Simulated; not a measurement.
# MgH2S2 (model structure): what the settings do to the optical spectrum, part 2 of 2

Settings are changed, step by step, from a base run on MgH2S2 (model structure). The structure is a model built here, which may or may not match a known phase.

DFT, PBE, plane-wave PAW, default files, scalar-relativistic, independent-particle optical response without local fields.

So far. Step 4 (Functional r2SCAN): The static polarisability goes from 1.45 to 1.26 Å, the least direct gap goes from 3.54 to 4.30 eV, the onset goes from 3.54 to 4.30 eV and the strongest peak goes from 6.12 to 6.69 eV, at 2.2 times the base run's time. Step 5 (Scissors of 0.8 eV): The static polarisability goes from 1.45 to 1.30 Å, the least direct gap goes from 3.54 to 4.34 eV, the onset goes from 3.54 to 4.34 eV and the strongest peak goes from 6.12 to 6.92 eV, at about the same cost.

**7. Cutoff, 600 eV**

The plane-wave cutoff bounds the basis of the wave functions.

Input file input.yaml:

```yaml
crystal:
  lattice:
    - [4.0019911429, -0.0044085401, 0.0]
    - [2.0104448883, 3.4603560358, 0.0]
    - [0.0, 0.0, 20.17]
  atoms:
    - { symbol: S, position: [-0.036848222, 0.0287509471, 0.5611142134] }
    - { symbol: S, position: [0.6294032649, 0.695002434, 0.4388857866] }
    - { symbol: Mg, position: [0.2962460041, 0.3619082079, 0.5] }
    - { symbol: H, position: [0.9629116764, 0.0281714055, 0.6280625811] }
    - { symbol: H, position: [0.6299828065, 0.6952425356, 0.3719374189] }
kpoints:
  mp_grid: { grid: [8, 8, 1] }
scf:
  occupations: { method: fixed }
hamiltonian:
  xc: pbe
  pseudopotentials: { kind: paw }
basis:
  ecutwfc: 600
output:
  optics:
    e_range: [0, 12]
    de: 0.05
    sigma: 0.15
    nscf_kmesh: { grid: [12, 12, 1] }
    bands: { spectra_wanted_up_to: 12 }
```

Run with:

```console
> dft run input.yaml --threads 4 --pin off --max-ram 8192MiB --backend cpu --events-out ev --progress --plain --runs-dir out
```

Numbers of over 12 decimals in the logs are rounded to 6 here.

The log of the run:

```text
[...]
Crystal: 5 atoms, lattice volume = 279.499 Å³
Basis set: ecut = 600 eV, 9203 PW (Γ)
Bands: 17, of which v1, the nominal top of the filled ones, is band 12 counted from 1 (11 counted from 0)
[...]
k-points: 21 of 64 (time reversal used)
[...]
SCF 1 converged in 9 iterations: F = -3762.788098 eV  dr2 = 1.96e-12
[...]
SCF converged after 9 iterations
Free energy (F): -3762.788098 eV
[...]
Fermi energy:    -2.816702 eV
[...]
(head of the table of spectra)
# eps_inf(xx yy zz) = 1.902178 1.902110 1.902224
# eps_inf_bands = all
# eps_inf_summed_bands(xx yy zz) = 1.889158 1.889091 1.894444
# eps_inf_completed(xx yy zz) = 1.902178 1.902110 1.902224
# k_sum = mesh_cells
# eps2_relative_error = 0.0007
# eps_inf_relative_error = 0.0043
# f_sum_n_eff(xx yy zz) = 13.164474 13.163402 14.051928 of n_electrons = 24.000000
# f_sum_n_eff_momentum_only(xx yy zz) = 16.068280 16.066903 17.401854
# n_bands = 50
# n_bands_set_by = photon_energy
# valid_up_to_ev = 15.912509
# evaluated_top_ev = 93.200000
# all_electron_strengths = true
# band_completion = completed
# lanczos_steps = 9
# wanted_up_to_ev = 12.000000
# change_inside_cells = 0.0003 (estimated)
```

It took 44 s on 4 threads of INTEL XEON PLATINUM 8581C at 2.10GHz (Emerald Rapids), shared host; peak memory 1.6 GiB.

Read-outs, printed or worked out from the files:

- static polarisability along x: 1.448 Å
- onset (0.5 % absorbance, or the direct gap if higher): 3.541 eV
- strongest absorbance peak: 6.124 eV
- peak absorbance: 16.20 %
- least direct gap on the mesh: 3.541 eV
- bands summed: 50
- spectra valid up to: 15.91 eV
- electrons in the f-sum: 13.16

The absorbance of the free sheet has structure finer than the step of the table below, so its rows give means over 0.5 eV, whole bins alone (the curve runs from 0 to 12 eV). Peaks (eV: height): base run 6.10: 16.1, 7.35: 12.6, 8.25: 12.9, 10.35: 9.05; cutoff, 600 eV 6.10: 16.1, 7.35: 12.6, 8.25: 13.0, 10.35: 9.03.

The runs together. Absorbance of the free sheet against photon energy; means over each step:

```
photon energy (eV)  base run (%)  cutoff, 600 eV (%)
               3.0        3.0e-4              3.0e-4
               3.5         0.638               0.639
               4.0          1.12                1.12
               4.5          1.14                1.14
               5.0          3.79                3.79
               5.5          5.43                5.43
               6.0          12.2                12.2
               6.5          12.4                12.4
               7.0          9.06                9.07
               7.5          11.3                11.3
               8.0          10.2                10.2
               8.5          11.6                11.6
               9.0          9.93                9.90
               9.5          7.83                7.85
              10.0          7.07                7.08
              10.5          8.23                8.23
              11.0          6.52                6.52
              11.5          6.58                6.57
```

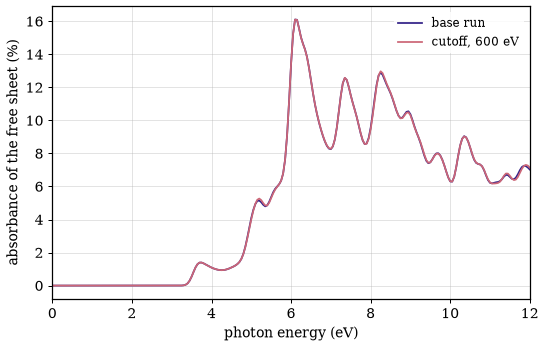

Absorbance of the free sheet, plotted against photon energy.

The static polarisability stays at 1.45 Å, the least direct gap stays at 3.54 eV, the onset stays at 3.54 eV and the strongest peak stays at 6.12 eV, at 1.7 times the base run's time.

**8. Coarser mesh, 8×8×1**

The spectrum is a sum over the zone, so the mesh is the first thing to converge.

Changes to input.yaml since step 7:

```diff
@@ -18,4 +18,2 @@
   pseudopotentials: { kind: paw }
-basis:
-  ecutwfc: 600
 output:
@@ -25,3 +23,3 @@
     sigma: 0.15
-    nscf_kmesh: { grid: [12, 12, 1] }
+    nscf_kmesh: { grid: [8, 8, 1] }
     bands: { spectra_wanted_up_to: 12 }
```

The log of the run:

```text
[...]
Crystal: 5 atoms, lattice volume = 279.499 Å³
Basis set: ecut = 420 eV, 5503 PW (Γ)
Bands: 17, of which v1, the nominal top of the filled ones, is band 12 counted from 1 (11 counted from 0)
[...]
k-points: 21 of 64 (time reversal used)
[...]
SCF 1 converged in 9 iterations: F = -3762.782813 eV  dr2 = 2.26e-12
[...]
SCF converged after 9 iterations
Free energy (F): -3762.782813 eV
[...]
Fermi energy:    -2.816503 eV
[...]
(head of the table of spectra)
# eps_inf(xx yy zz) = 1.902159 1.902075 1.902121
# eps_inf_bands = all
# eps_inf_summed_bands(xx yy zz) = 1.889575 1.889491 1.894560
# eps_inf_completed(xx yy zz) = 1.902159 1.902075 1.902121
# k_sum = mesh_cells
# eps2_relative_error = 0.0004
# eps_inf_relative_error = 0.0042
# f_sum_n_eff(xx yy zz) = 13.218824 13.217531 14.083381 of n_electrons = 24.000000
# f_sum_n_eff_momentum_only(xx yy zz) = 16.132473 16.130511 17.434432
# n_bands = 51
# n_bands_set_by = photon_energy
# valid_up_to_ev = 16.069185
# evaluated_top_ev = 93.250000
# all_electron_strengths = true
# band_completion = completed
# lanczos_steps = 8
# wanted_up_to_ev = 12.000000
# change_inside_cells = 0.0004 (estimated)
```

Elapsed: 18 s, on 4 threads; peak memory 1 GiB.

Numbers from this step:

| Item | Value |
| --- | --- |
| peak absorbance | 16.22 % |
| bands summed | 51 |
| spectra valid up to | 16.07 eV |
| program's estimate of the k-sum error in Im epsilon | 0.04 % |
| electrons in the f-sum | 13.22 |

The absorbance of the free sheet has structure finer than the step of the table below, so its rows give means over 0.5 eV, whole bins alone (the curve runs from 0 to 12 eV). Peaks (eV: height): base run 6.10: 16.1, 7.35: 12.6, 8.25: 12.9, 10.35: 9.05; coarser mesh, 8×8×1 6.10: 16.1, 7.35: 12.6, 8.25: 12.9, 10.35: 9.04.

The runs together. Absorbance of the free sheet against photon energy; means over each step:

```
photon energy (eV)  base run (%)  coarser mesh, 8×8×1 (%)
               3.0        3.0e-4                   3.1e-4
               3.5         0.638                    0.638
               4.0          1.12                     1.12
               4.5          1.14                     1.14
               5.0          3.79                     3.79
               5.5          5.43                     5.43
               6.0          12.2                     12.2
               6.5          12.4                     12.4
               7.0          9.06                     9.06
               7.5          11.3                     11.3
               8.0          10.2                     10.2
               8.5          11.6                     11.6
               9.0          9.93                     9.93
               9.5          7.83                     7.83
              10.0          7.07                     7.07
              10.5          8.23                     8.23
              11.0          6.52                     6.52
              11.5          6.58                     6.58
```

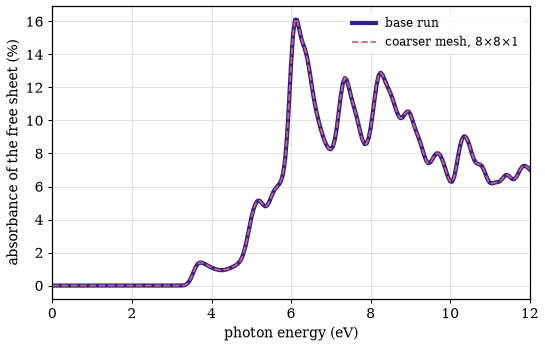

Absorbance of the free sheet, plotted against photon energy.

The static polarisability stays at 1.45 Å, the least direct gap stays at 3.54 eV, the onset stays at 3.54 eV and the strongest peak stays at 6.12 eV, in 68 % of the base run's time.

**9. Cost and result**

Missteps, static runs and runs along another axis are left out of this table.

Times are for 4 threads of INTEL XEON PLATINUM 8581C at 2.10GHz (Emerald Rapids), shared host. The runs compared:

| no. | run | static polarisability along x (Å) | onset (0.5 % absorbance, or the direct gap if higher) (eV) | strongest absorbance peak (eV) | time | memory (GiB) |
| --- | --- | --- | --- | --- | --- | --- |
| 1 | spectrum | 1.448 | 3.541 | 6.124 | 26 s | 1.2 |
| 2 | functional r2SCAN | 1.261 | 4.300 | 6.686 | 58 s | 1.7 |
| 3 | scissors of 0.8 eV | 1.304 | 4.341 | 6.924 | 23 s | 1.2 |
| 4 | cutoff, 600 eV | 1.448 | 3.541 | 6.124 | 44 s | 1.6 |
| 5 | coarser mesh, 8×8×1 | 1.448 | 3.541 | 6.124 | 18 s | 1.0 |

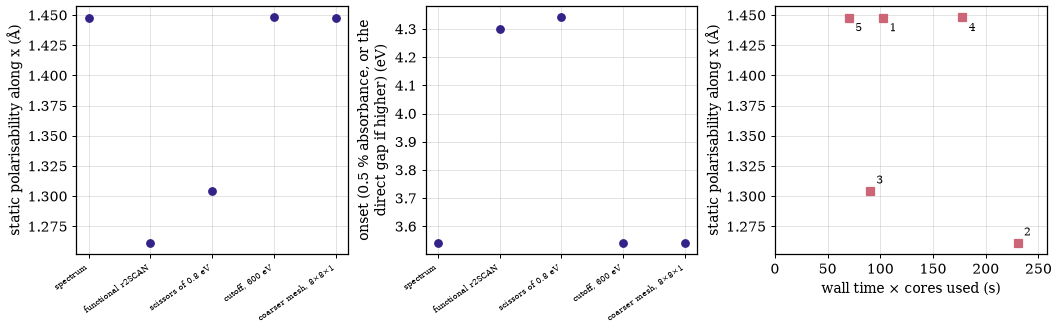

The series as plots; the last panel sets the first result against cost, with the runs numbered as in the table.

**10. Outcome**

```json
{
 "static polarisability along x": "1.45 Å",
 "onset (0.5 % absorbance, or the direct gap if higher)": "3.54 eV",
 "strongest absorbance peak": "6.12 eV",
 "peak absorbance": "16.2 %"
}
```

The static polarisability, missteps apart, moves most in “functional r2SCAN” (-13 %) and “scissors of 0.8 eV” (-10 %). It changes by under 1 % in “cutoff, 600 eV” and “coarser mesh, 8×8×1”. Lines 0.15 eV wide carry a tail of absorption under the direct gap, past the threshold already at 3.49 eV. Across the runs of step 9 the static polarisability along x runs from 1.26 Å (functional r2SCAN) to 1.45 Å (cutoff, 600 eV), while the wall time spans a factor of 3.3. Excitons and phonon-assisted transitions are missing, and so are local fields; PBE gaps are as a rule too small, which pulls the onset down and the polarisability up. In the base run ε includes the program's bounded estimate of what the bands above those summed add. In the base run the cell is 20.2 Å high, and the in-plane polarisability is (ε − 1) times that height over 4π; a run in another cell uses its own height.

[Logs are printed without paths, hosts, clocks, repeated set-up lines and the standing remarks that a program may print on its own settings, such as how far it seeks lower states.]

[Hosts, paths, dates, database ids (printed as entryN), source tags and the programs' standing remarks are cut or masked in the printed files.]
